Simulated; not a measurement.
## MnGa4: parallel and opposed starts

A self-consistent run ends on one state, which hangs on the start. Several orders of MnGa4 are therefore started and their energies compared.

Program: an electronic-structure code. Level of theory: PBEsol; plane-wave spin-polarised DFT, collinear, default PAW files, self-consistent single point. Results are calculated unless marked as measured.

**What experiment says.**

For MnGa4, cubic PtHg4 type (annealed stoichiometric polycrystalline sample, 1.5 K), “Antiferromagnetic ground state in the MnGa4 intermetallic compound” (2018, arxiv:1802.03256) gives, by neutron powder diffraction: moment (ordered moment per Mn) 0.8 ± 0.03 μB.

**1. The starting structure**

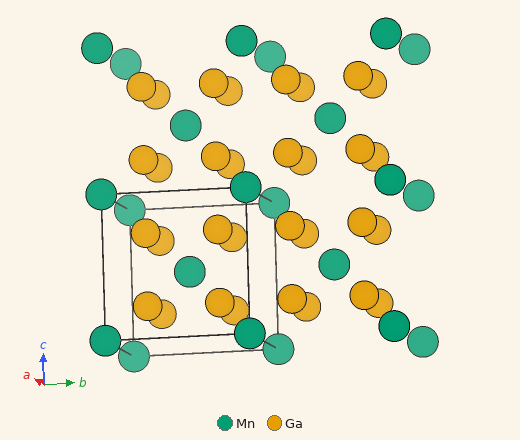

The cell as given, from a free direction (manganese teal, gallium orange). 1×2×2 cells are drawn. This picture shows the conventional cell, with its axes. Some periodic images of atoms are drawn too.

As a file:

```cif
data_structure
_symmetry_space_group_name_H-M 'P 1'
_symmetry_Int_Tables_number 1
_cell_length_a 4.8010
_cell_length_b 4.8010
_cell_length_c 4.8010
_cell_angle_alpha 109.471
_cell_angle_beta 109.471
_cell_angle_gamma 109.471
_cell_volume 85.19
loop_
_atom_site_label
_atom_site_type_symbol
_atom_site_fract_x
_atom_site_fract_y
_atom_site_fract_z
_atom_site_occupancy
Mn1 Mn 0.00000 0.00000 0.00000 1
Ga2 Ga 0.00000 0.00000 0.50000 1
Ga3 Ga 0.00000 0.50000 0.00000 1
Ga4 Ga 0.50000 0.00000 0.00000 1
Ga5 Ga 0.50000 0.50000 0.50000 1
```

**2. Order 1, typed as ferro +**

The first start has every moment pointing the same way.

File input.yaml:

```yaml
crystal:
  lattice:
    - [-2.77186439, 2.77186439, 2.77186439]
    - [2.77186439, -2.77186439, 2.77186439]
    - [2.77186439, 2.77186439, -2.77186439]
  atoms:
    - { symbol: Mn, position: [0.0, 0.0, 0.0], spin: 3.5 }
    - { symbol: Ga, position: [0.0, 0.0, 0.5] }
    - { symbol: Ga, position: [0.0, 0.5, 0.0] }
    - { symbol: Ga, position: [0.5, 0.0, 0.0] }
    - { symbol: Ga, position: [0.5, 0.5, 0.5] }
magnetization:
  spin_polarized: true
kpoints:
  mp_grid: { grid: [10, 10, 10] }
hamiltonian:
  xc: pbesol
scf:
  occupations: { method: fermi_dirac, width: 0.15 }
checkpoint:
  write: ground.run
  compress: false
  write_wavefunctions: false
  write_every: 100000
```

Command:

```
$ dft run input.yaml --threads 8 --pin off --max-ram 15360MiB --backend cpu --events-out ev --progress --plain --runs-dir out
```

Numbers of over 12 decimals in the logs are rounded to 6 here.

The program printed:

```text
band count auto-derived: 44 (N_el = 67.0; filled up to band 34; 43 by the electrons, moments and atoms)
Engine: dft, aarch64-unknown-linux-gnu
Pseudopotentials: kind: paw
Pseudopotential: Mn, paw, valence charge 15, recommended cutoff 420 eV (normal), Mn.paw
Pseudopotential: Ga, paw, valence charge 13, recommended cutoff 420 eV (normal), Ga.paw
Functional definition: PBEsol
  exchange = pbesol_x
  correlation = pbesol_c
Crystal: 5 atoms, lattice volume = 85.188 Å³
Basis set: ecut = 420 eV, 1601 PW (Γ)
Bands: 44, of which v1, the nominal top of the filled ones, is band 34 counted from 1 (33 counted from 0)
Symmetry: 48 space group operations
Space group: Im-3m (ITA 229), of the structure as read, at distance tolerance 4.4e-5 Å
Magnetic group: BNS 229.140 (UNI 1642), of the structure as read, at distance tolerance 4.4e-5 Å
k-points: 47 of 1000
Non-local potential: Mn, projectors of the file, l = 0: 3, l = 1: 2, l = 2: 3, l = 3: 1
Non-local potential: Ga, projectors of the file, l = 0: 2, l = 1: 2, l = 2: 3, l = 3: 1
PAW form: soft (Blöchl's): semilocal exchange-correlation on the pseudo side does not see the compensation charge
PAW frozen core: Mn, regenerated for the run's functional, and the local potential with it (the file was generated under x = pbe(κ = 0.804, μ = 0.219515), c = pbe(β = 0.066725))
PAW frozen core: Ga, regenerated for the run's functional, and the local potential with it (the file was generated under x = pbe(κ = 0.804, μ = 0.219515), c = pbe(β = 0.066725))
PAW one-centre angular grid: Mn, 590 points (default); XC on 64 Gauss nodes
PAW one-centre angular grid: Ga, 590 points (default); XC on 64 Gauss nodes
Initial density: superposition of atomic densities (chi_scale 0.1, normalization cell)
Starting moments: Σ|m| = 3.5 μB on 1 of 5 sites
Initial wavefunctions: pseudopotential atomic-orbital guess
Functional: x = pbesol(κ = 0.804, μ = 0.123457), c = pbesol(β = 0.046)
SCF iter   1: F=—  HF=-18843.393862 eV  |F-HF|=—  |Δ(HF+E_count)|=         —  Δρ=1.12e-1 (↑1.12e-1 ↓8.98e-2)  dr2=3.01e0  dr2_m=7.49e0  M=0.643 μB ∫|m|=1.044 μB  β_m=0.30  ethr=3.10e-3  ⟨swp⟩=6.2  Hψ=14401  notcnv=0  defer=5
Mixer restart at iter 1: flushing history
preconditioner: auto → Kerker (q_TF=auto, 2.621 Å⁻¹)  [metal: Δε(μ)=0.022 eV  Ē_g=15.089 eV  σ=0.150 eV  W_gap=0.04  n_scr=18 (ndim 8)  ℏωp=30.9 eV  f_vac=0.000  D(μ)=2.21/eV (n_scr^D=12)]
spin=Collinear: Kerker preconditioning applied to the charge; magnetization (m = ρ↑ − ρ↓) channel mixes plain (no charge-response kernel on spin).
SCF iter   2: F=—  HF=-18842.314314 eV  |F-HF|=—  |Δ(HF+E_count)|=    1.08e0  Δρ=7.48e-2 (↑6.28e-2 ↓7.48e-2)  dr2=2.91e0  dr2_m=3.44e0  M=0.683 μB ∫|m|=1.083 μB  β_m=0.60  ethr=3.10e-3  ⟨swp⟩=2.1  Hψ=5629  notcnv=0  defer=83
SCF iter   3: F=—  HF=-18843.181142 eV  |F-HF|=—  |Δ(HF+E_count)|=   8.67e-1  Δρ=3.71e-2 (↑3.71e-2 ↓1.85e-2)  dr2=8.82e-1  dr2_m=4.58e-1  M=0.484 μB ∫|m|=0.749 μB  β_m=0.62  ethr=3.10e-3  ⟨swp⟩=3.6  Hψ=8903  notcnv=0  defer=84
SCF iter   4: F=—  HF=-18842.576440 eV  |F-HF|=—  |Δ(HF+E_count)|=   6.05e-1  Δρ=8.06e-3 (↑4.91e-3 ↓8.06e-3)  dr2=3.20e-1  dr2_m=1.14e-2  M=0.398 μB ∫|m|=0.575 μB  β_m=0.69  ethr=1.32e-3  ⟨swp⟩=2.7  Hψ=9016  notcnv=0  defer=94
SCF iter   5: F=—  HF=-18842.441106 eV  |F-HF|=—  |Δ(HF+E_count)|=   1.35e-1  Δρ=1.05e-2 (↑1.05e-2 ↓8.87e-3)  dr2=3.13e-1  dr2_m=1.44e-3  M=0.270 μB ∫|m|=0.368 μB  β_m=0.66  ethr=4.78e-4  ⟨swp⟩=2.3  Hψ=5929  notcnv=0  defer=94
SCF iter   6: F=—  HF=-18842.553617 eV  |F-HF|=—  |Δ(HF+E_count)|=   1.13e-1  Δρ=1.09e-2 (↑1.09e-2 ↓7.69e-3)  dr2=3.10e-1  dr2_m=2.22e-3  M=0.270 μB ∫|m|=0.366 μB  β_m=0.83  ethr=4.67e-4  ⟨swp⟩=2.0  Hψ=5275  notcnv=0  defer=91
SCF iter   7: F=—  HF=-18842.600802 eV  |F-HF|=—  |Δ(HF+E_count)|=   4.72e-2  Δρ=2.71e-3 (↑2.71e-3 ↓8.76e-4)  dr2=4.95e-3  dr2_m=2.22e-3  M=0.305 μB ∫|m|=0.415 μB  β_m=0.79  ethr=4.63e-4  ⟨swp⟩=2.2  Hψ=5585  notcnv=0  defer=92
SCF iter   8: F=—  HF=-18842.601285 eV  |F-HF|=—  |Δ(HF+E_count)|=   4.83e-4  Δρ=1.45e-3 (↑1.45e-3 ↓5.94e-4)  dr2=1.24e-3  dr2_m=7.49e-4  M=0.293 μB ∫|m|=0.394 μB  β_m=0.89  ethr=7.38e-6  ⟨swp⟩=2.6  Hψ=7730  notcnv=0  defer=90
SCF iter   9: F=—  HF=-18842.601503 eV  |F-HF|=—  |Δ(HF+E_count)|=   2.18e-4  Δρ=5.15e-4 (↑5.15e-4 ↓4.53e-4)  dr2=2.32e-5  dr2_m=1.80e-4  M=0.272 μB ∫|m|=0.363 μB  β_m=0.95  ethr=1.85e-6  ⟨swp⟩=2.0  Hψ=5930  notcnv=0  defer=90
SCF iter  10: F=—  HF=-18842.601509 eV  |F-HF|=—  |Δ(HF+E_count)|=   6.21e-6  Δρ=3.97e-4 (↑3.97e-4 ↓1.41e-4)  dr2=6.65e-5  dr2_m=5.47e-5  M=0.253 μB ∫|m|=0.336 μB  β_m=0.97  ethr=3.46e-8  ⟨swp⟩=2.4  Hψ=7552  notcnv=0  defer=90
SCF iter  11: F=—  HF=-18842.601514 eV  |F-HF|=—  |Δ(HF+E_count)|=   4.21e-6  Δρ=2.32e-4 (↑2.32e-4 ↓1.11e-4)  dr2=1.25e-4  dr2_m=3.01e-6  M=0.236 μB ∫|m|=0.312 μB  β_m=0.99  ethr=3.46e-8  ⟨swp⟩=2.0  Hψ=7488  notcnv=0  defer=90
SCF iter  12: F=—  HF=-18842.601521 eV  |F-HF|=—  |Δ(HF+E_count)|=   7.23e-6  Δρ=5.85e-5 (↑5.85e-5 ↓9.68e-6)  dr2=3.01e-6  dr2_m=8.25e-7  M=0.233 μB ∫|m|=0.308 μB  β_m=0.99  ethr=3.46e-8  ⟨swp⟩=2.0  Hψ=7445  notcnv=0  defer=90
SCF iter  13: F=—  HF=-18842.601521 eV  |F-HF|=—  |Δ(HF+E_count)|=   4.19e-7  Δρ=1.51e-5 (↑1.51e-5 ↓7.59e-6)  dr2=6.92e-8  dr2_m=9.12e-8  M=0.230 μB ∫|m|=0.303 μB  β_m=1.00  ethr=4.49e-9  ⟨swp⟩=2.0  Hψ=5960  notcnv=0  defer=90
SCF iter  14: F=—  HF=-18842.601521 eV  |F-HF|=—  |Δ(HF+E_count)|=   7.05e-9  Δρ=7.69e-6 (↑7.69e-6 ↓7.08e-6)  dr2=2.08e-7  dr2_m=1.49e-10  M=0.229 μB ∫|m|=0.302 μB  β_m=0.90  ethr=1.03e-10  ⟨swp⟩=2.5  Hψ=7539  notcnv=0  defer=90
SCF iter  15: F=—  HF=-18842.601521 eV  |F-HF|=—  |Δ(HF+E_count)|=   4.40e-9  Δρ=5.28e-7 (↑4.58e-7 ↓5.28e-7)  dr2=6.21e-10  dr2_m=1.05e-11  M=0.229 μB ∫|m|=0.302 μB  β_m=0.95  ethr=1.03e-10  ⟨swp⟩=2.0  Hψ=7364  notcnv=0  defer=90
SCF iter  16: F=-18842.601521 eV  HF=-18842.601521 eV  |F-HF|=1.46e-9  |Δ(HF+E_count)|=  2.40e-10  Δρ=6.97e-7 (↑6.97e-7 ↓5.61e-7)  dr2=1.51e-9  dr2_m=3.92e-12  M=0.229 μB ∫|m|=0.302 μB  ethr=1.00e-12  ⟨swp⟩=1.1  Hψ=12076  notcnv=0
SCF 1 converged in 16 iterations: F = -18842.601521 eV  dr2 = 1.51e-9
  greatest PAW one-centre occupation: 1.000 electrons in one spin orbital (limit 2), on the Mn atom at site 0 (counted from 0), in its partial waves of l = 0
SCF converged after 16 iterations
Magnetization: 0.2287 μB (33.6143 up, 33.3857 down)
Absolute magnetization: 0.2997 μB (∫|ρ↑−ρ↓|, with the PAW one-centre terms)
Spin contamination: 0.0069 ħ² per cell (⟨S²⟩ above its minimum at these occupations)
Per-site moments (μB) at R_I (Å): [(0.239737, 0.990208), (-0.00366838, 0.990208), (-0.00366838, 0.990208), (-0.00366838, 0.990208), (-0.00366838, 0.990208)]
Free energy (F): -18842.601521 eV
Harris-Foulkes:  -18842.601521 eV  (|F-HF|=1.46e-9)
Internal energy: -18842.407824 eV  (E = F + TS)
E sigma→0 (E₀):  -18842.504673 eV
Entropy (-TS):   -0.193697 eV (-38.739 meV/atom)
Fermi energy:    11.069866 eV
--- Per-component energies (eV) ---
  E_band       = -378.665030
  E_kinetic    = 775.198268
  E_local      = -9718.370403  (includes V_loc(G=0)·N_el)
  E_nonlocal   = 1935.498122
  E_hartree    = 4468.762643
  E_xc         = -391.677458
  E_vxc        = -383.350142  (∫ρ·V_xc dr)
  E_paw        = -9057.658328  (= ΣΔE_a)
  E_vpaw       = -1925.163145  (= ΣTr[D̂ρ^β])
  E_aug_tail   = -0.000276  (compensation charges beyond the density's cutoff)
  E_ewald      = -6857.781953
  E_core_change = 3.621562  (= ΣΔE_core)
  E_smearing   = -0.193697  (= −TS)
  E_closure    = -0.000000  (closes the sum)
  Σ components = -18842.601521   (vs F -18842.601521, Δ=0.00e0)
```

Run time: 4.3 s. Hardware: 8 threads of Arm Neoverse V2, shared host; peak memory 0.67 GiB; 30 s of CPU time.

Site moment by atom:

```
atom  site moment (μB)
 Mn1             0.240
 Ga2            -0.004
 Ga3            -0.004
 Ga4            -0.004
 Ga5            -0.004
```

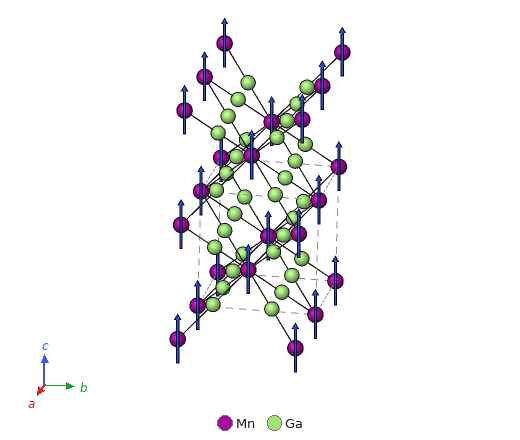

Site moment as arrows, the longest 0.240 μB. Up and down stand for the sign. Arrows give size and sign along the axis of quantisation, drawn up and down the page. 2×1×2 conventional cells are drawn. Some periodic images of atoms are drawn too.

The run ends ferromagnetic, with moments up to 0.240 μB.

**3. Run 2 (antiferro q=(1/2,1/2,1/2) +−)**

Wavevectors q are in fractions of the reciprocal vectors of the first cell as typed.

Opposed moments come next; the k mesh has the same density, so that energies compare.

The cell is doubled to 10 atoms to hold this order.

input.yaml, the sections that differ from step 2:

```yaml
crystal:
  lattice:
    - [-5.54372878, 5.54372878, 5.54372878]
    - [0.0, 0.0, 5.54372878]
    - [0.0, 5.54372878, 0.0]
  atoms:
    - { symbol: Mn, position: [0.0, 0.0, 0.0], spin: 3.5 }
    - { symbol: Mn, position: [0.5, 0.0, 0.0], spin: -3.5 }
    - { symbol: Ga, position: [0.75, 0.0, 0.5] }
    - { symbol: Ga, position: [0.25, 0.0, 0.5] }
    - { symbol: Ga, position: [0.75, 0.5, 0.0] }
    - { symbol: Ga, position: [0.25, 0.5, 0.0] }
    - { symbol: Ga, position: [0.25, 0.0, 0.0] }
    - { symbol: Ga, position: [0.75, 0.0, 0.0] }
    - { symbol: Ga, position: [0.75, 0.5, 0.5] }
    - { symbol: Ga, position: [0.25, 0.5, 0.5] }
kpoints:
  mp_grid: { grid: [5, 10, 10] }
# magnetization, hamiltonian, scf, checkpoint: as in step 2
```

The program printed:

```text
[...]
Crystal: 10 atoms, lattice volume = 170.375 Å³
Basis set: ecut = 420 eV, 3287 PW (Γ)
Bands: 86, of which v1, the nominal top of the filled ones, is band 67 counted from 1 (66 counted from 0)
[... 1 set-up line as in the run before ...]
[...]
k-points: 28 of 500
[...]
Starting moments: Σ|m| = 7 μB on 2 of 10 sites
Starting magnetic order: antiferromagnet; a translation exchanges its spin sublattices: spin-degenerate at every k-point
[...]
SCF iter   1: F=—  HF=-37686.120477 eV  |F-HF|=—  |Δ(HF+E_count)|=         —  Δρ=8.37e-2 (↑8.37e-2 ↓8.37e-2)  dr2=5.75e0  dr2_m=9.89e0  M=0.000 μB ∫|m|=3.170 μB  β_m=0.30  ethr=3.10e-3  ⟨swp⟩=5.4  Hψ=8086  notcnv=0  defer=23
[...]
SCF iter  16: F=-37685.229526 eV  HF=-37685.229526 eV  |F-HF|=1.46e-11  |Δ(HF+E_count)|=  4.80e-10  Δρ=5.75e-8 (↑5.75e-8 ↓5.75e-8)  dr2=3.32e-11  dr2_m=3.58e-13  M=0.000 μB ∫|m|=2.200 μB  ethr=7.88e-12  ⟨swp⟩=1.7  Hψ=5681  notcnv=0
SCF 1 converged in 16 iterations: F = -37685.229526 eV  dr2 = 3.32e-11
[...]
SCF converged after 16 iterations
Magnetization: 0.0000 μB (67.0000 up, 67.0000 down)
Absolute magnetization: 2.2122 μB (∫|ρ↑−ρ↓|, with the PAW one-centre terms)
[...]
Per-site moments (μB) at R_I (Å): [(0.864868, 0.990208), (-0.864868, 0.990208), (-3.0618970921514694e-17, 0.990208), (3.205822109475391e-17, 0.990208), (-2.8908426294843314e-17, 0.990208), (3.0347676468082584e-17, 0.990208), (4.5718663881079914e-17, 0.990208), (8.201954142109203e-17, 0.990208), (-3.380467855318224e-17, 0.990208), (3.236542837994293e-17, 0.990208)]
Free energy (F): -37685.229526 eV
[...]
Internal energy: -37684.926644 eV  (E = F + TS)
E sigma→0 (E₀):  -37685.078085 eV
Entropy (-TS):   -0.302881 eV (-30.288 meV/atom)
Fermi energy:    11.046343 eV
[...]
```

Wall time 8 s (8 threads); peak memory 1.3 GiB.

Site moment by atom:

```
atom  site moment (μB)
 Mn1             0.865
 Mn2            -0.865
 Ga3             0.000
 Ga4             0.000
 Ga5             0.000
 Ga6             0.000
 Ga7             0.000
 Ga8             0.000
 Ga9             0.000
Ga10             0.000
```

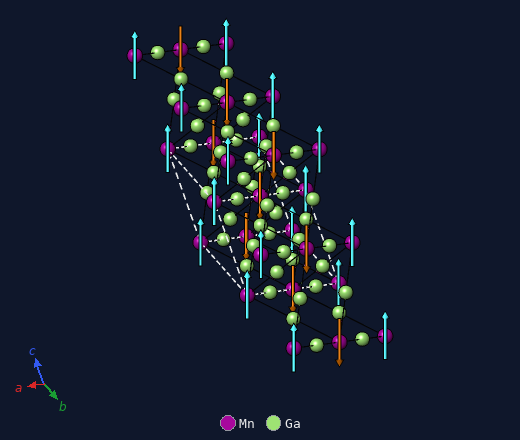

Site moment as arrows, the longest 0.865 μB. Up and down stand for the sign. Arrows give size and sign along the axis of quantisation, drawn up and down the page. The two directions have two colours. 1×2×2 cells are drawn. Some periodic images of atoms are drawn too.

The run ends antiferromagnetic, with moments up to 0.865 μB, 2.65 meV an atom below the first run in free energy.

**4. Start 3: antiferro q=(0,0,1/2) +−**

The density is converged from the given moments; the state reached depends on that start.

The cell is doubled to 10 atoms to hold this order.

This run holds the same structure in another cell (a 9.602 → 4.801 Å, b 5.544 → 4.801 Å, c 5.544 → 9.602 Å, α 90.0 → 109.5°, β 54.7 → 109.5°, γ 54.7 → 109.5°).

input.yaml, the sections that differ from step 3:

```yaml
crystal:
  lattice:
    - [-2.77186439, 2.77186439, 2.77186439]
    - [2.77186439, -2.77186439, 2.77186439]
    - [5.54372878, 5.54372878, -5.54372878]
  atoms:
    - { symbol: Mn, position: [0.0, 0.0, 0.0], spin: 3.5 }
    - { symbol: Mn, position: [0.0, 0.0, 0.5], spin: -3.5 }
    - { symbol: Ga, position: [0.0, 0.0, 0.25] }
    - { symbol: Ga, position: [0.0, 0.0, 0.75] }
    - { symbol: Ga, position: [0.0, 0.5, 0.0] }
    - { symbol: Ga, position: [0.0, 0.5, 0.5] }
    - { symbol: Ga, position: [0.5, 0.0, 0.0] }
    - { symbol: Ga, position: [0.5, 0.0, 0.5] }
    - { symbol: Ga, position: [0.5, 0.5, 0.25] }
    - { symbol: Ga, position: [0.5, 0.5, 0.75] }
kpoints:
  mp_grid: { grid: [10, 10, 5] }
# magnetization, hamiltonian, scf, checkpoint: as in step 3
```

The program printed:

```text
[...]
Crystal: 10 atoms, lattice volume = 170.375 Å³
Basis set: ecut = 420 eV, 3275 PW (Γ)
Bands: 86, of which v1, the nominal top of the filled ones, is band 67 counted from 1 (66 counted from 0)
Symmetry: 8 space group operations
[...]
k-points: 93 of 500
[...]
Starting moments: Σ|m| = 7 μB on 2 of 10 sites
[...]
k-point 0 ↑: bands = [... 63 lower, 9.4929, 9.9345, 9.9345, 9.9376, 9.9376, 9.9376, 11.6001, 11.6430, ... 15 higher]
  k-point 1 ↑: bands = [... 63 lower, 9.4743, 9.4845, 9.6426, 10.2406, 10.2779, 10.5064, 11.5324, 11.5874, ... 15 higher]
  k-point 2 ↑: bands = [... 63 lower, 9.2781, 9.4657, 9.4789, 10.6841, 10.8712, 10.9929, 11.1934, 11.3323, ... 15 higher]
  k-point 92 ↓: bands = [... 63 lower, 8.8489, 8.9637, 9.0358, 11.1896, 11.2496, 11.3159, 11.6257, 11.9392, ... 15 higher]
[key lines of the parts left out:]
SCF converged after 17 iterations
Magnetization: 0.0000 μB (67.0000 up, 67.0000 down)
Free energy (F): -37685.202604 eV
Fermi energy:    11.076692 eV
```

Run time: 3.8 min. Hardware: 8 threads; peak memory 7.3 GiB.

The site moment vanishes on all atoms.

The run ends non-magnetic by the rule used here (no moment over 0.15 μB; the largest is 0.000).

**5. The states side by side**

Lowest of the starts tried; no proof of the ground state; «order kept» is no where a typed moment turned over or fell under 0.15 μB. Ranking, by row:

```
                 typed order        final state  order kept  energy over the lowest (meV an atom)  energy (meV a magnetic atom)  largest moment (μB)  net moment (μB a cell)  atoms
antiferro q=(1/2,1/2,1/2) +-  antiferromagnetic         yes                                     0                             0                0.865                       0     10
                     ferro +      ferromagnetic         yes                                 2.648                         13.24                 0.24                   0.229      5
    antiferro q=(0,0,1/2) +-       non-magnetic          no                                 2.692                         13.46                    0                       0     10
```

**6. Summary of results**

| Quantity | Value |
| --- | --- |
| lowest state found | antiferromagnetic (typed antiferro q=(1/2,1/2,1/2) +−) |
| largest site moment in that state | 0.865 μB |
| net moment a cell in that state | 0 μB |
| next state | ferromagnetic, 13.2 meV a magnetic atom higher |

What this shows: Of the runs that finished, the antiferromagnetic state from the start «antiferro q=(1/2,1/2,1/2) +−» lies lowest, with moments up to 0.865 μB, 13 meV a magnetic atom below the next, a ferromagnetic state. 1 of 3 starts lost or turned typed moments, so their energies belong to the state reached, not the one typed. These are free energies at a smearing of 0.15 eV; extrapolated to zero width the step to the next state is 34.4 meV a magnetic atom.

**Limits.** Only free energies at a smearing of 0.15 eV are compared; with states at the Fermi level the differences shift at zero width. Only 3 distinct collinear end states were compared; further patterns, canted and longer-period orders are not in the ranking. Computed site moments are spin alone, inside a sphere; measured ones hold the orbital part as well. The cell is a computed entry of a database, at its computed volume; whether it is the phase that this substance takes at low temperature was not checked, so the results belong to this structure alone.

Calculation against experiment:

| quantity | measured | PBEsol |
| --- | --- | --- |
| moment (Mn) (μB) | 0.8 | 0.86 (+8.1 %) |

Measured values from arxiv:1802.03256 (2018).

**Verdict.** The moment is off by +8.1 %. No cell relaxation is part of this session.

[Logs and program files are shortened in this print: banners, set-up blocks, solver, clock and traceback lines can be left out without a mark of their own.]

[Logs are printed without paths, hosts, clocks, repeated set-up lines and the standing remarks that a program may print on its own settings, such as how far it seeks lower states.]

[Hosts, paths, dates, database ids (printed as entryN), source tags and the programs' standing remarks are cut or masked in the printed files.]

[Where a cell is said to come from a database of computed structures, the database is the Materials Project.]
